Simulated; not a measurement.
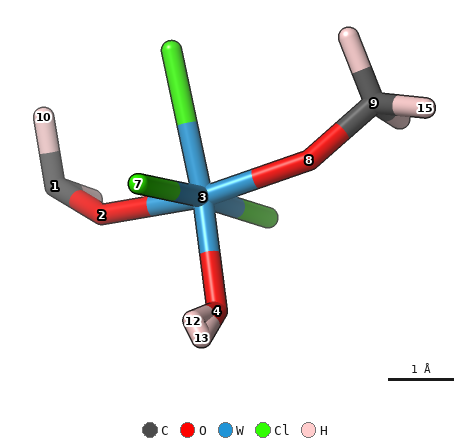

*The structure as given in the input (stick view, seen at a tilt; atoms are numbered from 1 in the order of the input). Sticks mark near contacts.*

Bond lengths as drawn: Cl–W 2.34 to 2.36 Å, C–H 1.09 Å, C–O 1.39 Å, H–H 0.31 Å, H–O 0.85 to 0.96 Å and O–W 1.84 to 1.86 Å.

Run report: C2H7Cl3O3W, single-point calculation

System: C2H7Cl3O3W.
Method: RKS B97/def2-SVP.

Some settings of this run were made unusual or wrong on purpose. The geometry comes from this level: PBE0-D4/def2-TZVP. Figures and captions count atoms from 1; the log counts them from 0 in places.

**Input**
```yaml
crystal:
  periodic: [false, false, false]
  atoms:
    - {symbol: C, position_ang: [-0.702366, 0.948086, 2.623537]}
    - {symbol: O, position_ang: [-0.067937, -0.022391, 1.852673]}
    - {symbol: W, position_ang: [0.323901, -0.484810, 0.116634]}
    - {symbol: O, position_ang: [0.221211, -2.328882, 0.373168]}
    - {symbol: Cl, position_ang: [-1.978017, -0.236888, -0.237345]}
    - {symbol: Cl, position_ang: [0.900337, 1.779938, -0.135595]}
    - {symbol: Cl, position_ang: [2.622743, -0.846256, 0.484782]}
    - {symbol: O, position_ang: [0.424959, -0.545734, -1.718643]}
    - {symbol: C, position_ang: [0.055824, 0.143455, -2.870731]}
    - {symbol: H, position_ang: [-0.260509, 1.926644, 2.413164]}
    - {symbol: H, position_ang: [-1.767156, 0.966502, 2.369677]}
    - {symbol: H, position_ang: [0.978599, -2.653664, 0.598370]}
    - {symbol: H, position_ang: [0.928599, -2.953664, 0.548370]}
    - {symbol: H, position_ang: [0.463430, 1.158159, -2.834660]}
    - {symbol: H, position_ang: [0.447529, -0.390324, -3.738177]}
    - {symbol: H, position_ang: [-1.036624, 0.191002, -2.924346]}
basis:
  gaussian: {orbitals: def2-SVP, point_charges: [{charge: 0.50, position_ang: [6.823, 0.726, 0.157]}]}
hamiltonian: {xc: {name: B97}}
output: {forces: true}
```

Run on 4 CPU threads, shared host.

Launch command:
```bash
dft run in.yaml --threads 4 --pin off --events-out ev --progress --plain --max-ram 46080MiB --backend cpu
```

**Log**
```
Functional definition: B97
  name "B97"
  cite "Becke, J. Chem. Phys. 107, 8554 (1997) doi:10.1063/1.475007"
  parameter cx = 0.1943
  parameter cx0 = 0.8094
  parameter cx1 = 0.5073
  parameter cx2 = 0.7481
  parameter css0 = 0.1737
  parameter css1 = 2.3487
  parameter css2 = -2.4868
  parameter cos0 = 0.9454
  parameter cos1 = 0.7471
  parameter cos2 = -4.5961
  exchange = spin_sum(e_x_unif_s*poly(b97_u_x, cx0, cx1, cx2)) + cx*exact_x
  correlation = spin_sum(e_c_pw_same_spin*poly(b97_u_same, css0, css1, css2))
      + integral(e_c_pw_opposite_spin*poly(b97_u_opposite, cos0, cos1, cos2))
1836 factors; integrals over basis functions are off by at most 1.5e-3 eV
mean field evaluation 1: about -47655.5957 eV, gradient 9.2e1 eV
mean field evaluation 2: about -47269.5677 eV, gradient 3.7e2 eV
mean field evaluation 4: about -47665.5569 eV, gradient 6.7e1 eV
mean field evaluation 8: about -47677.2915 eV, gradient 9.4e0 eV
mean field evaluation 16: about -47678.0159 eV, gradient 4.1e-1 eV
mean field -47678.01628107 eV, -1752.1347810092 hartree, gradient 2.9e-5 eV, S^2 0.000000; 0 other end points of the search recorded, 0 dependent functions left out
the calculation of the forces begins
reference -47678.01632490 eV, -1752.1347826197 hartree; 54, 54 occupied and 137, 137 virtual orbitals, 1836 factors
Total energy: -47678.01632490 eV, -1752.1347826197 hartree
Atom 0 at    -0.702366     0.948086     2.623537 Å, force     1.004422    -1.622377    -2.795500 eV/Å
Atom 1 at    -0.067937    -0.022391     1.852673 Å, force    -1.885498     2.609136     2.902023 eV/Å
Atom 2 at     0.323901    -0.484810     0.116634 Å, force     1.703068     4.759844    -2.486896 eV/Å
Atom 3 at     0.221211    -2.328882     0.373168 Å, force   -16.005634     1.831908    -2.558535 eV/Å
Atom 4 at    -1.978017    -0.236888    -0.237345 Å, force    -0.717561    -0.060393     0.058977 eV/Å
Atom 5 at     0.900337     1.779938    -0.135595 Å, force    -0.279727     0.885972     0.125825 eV/Å
Atom 6 at     2.622743    -0.846256     0.484782 Å, force     0.720904    -0.786617     0.361962 eV/Å
Atom 7 at     0.424959    -0.545734    -1.718643 Å, force     0.146327    -0.160776    -0.310176 eV/Å
Atom 8 at     0.055824     0.143455    -2.870731 Å, force    -0.025896    -0.175414     0.015209 eV/Å
Atom 9 at    -0.260509     1.926644     2.413164 Å, force     0.722077     0.292280     0.671161 eV/Å
Atom 10 at    -1.767156     0.966502     2.369677 Å, force    -0.600893    -0.547098     0.694388 eV/Å
Atom 11 at     0.978599    -2.653664     0.598370 Å, force    31.930015   109.531038    22.585992 eV/Å
Atom 12 at     0.928599    -2.953664     0.548370 Å, force   -16.550460  -116.780438   -18.898707 eV/Å
Atom 13 at     0.463430     1.158159    -2.834660 Å, force     0.143421     0.338775     0.023560 eV/Å
Atom 14 at     0.447529    -0.390324    -3.738177 Å, force     0.118588    -0.152421    -0.346501 eV/Å
Atom 15 at    -1.036624     0.191002    -2.924346 Å, force    -0.365423     0.033706    -0.048560 eV/Å
Dipole moment:    -0.220670    -0.802978    -0.244320 e Å
```

**What the run reported**

```json
{"quantity": "outcome", "value": "converged"}
{"quantity": "total energy", "value": "−47678.0163 eV"}
{"quantity": "SCF solution under orbital rotations", "value": "stable"}
{"quantity": "largest force (length of the vector)", "value": "119.452 eV/Å"}
{"quantity": "dipole moment", "value": "4.17 D"}
{"quantity": "wall time", "value": "14 s (CPU time 36 s)"}
{"quantity": "peak memory", "value": "0.93 GiB"}
```

**What went wrong**

A setting was made wrong on purpose: two atoms are placed far too close. The program still converged, but the numbers can't be taken as results for the intended system.

Hardware: 4 threads of AMD EPYC 7R13. The machine was shared with other jobs. The program was a development build.
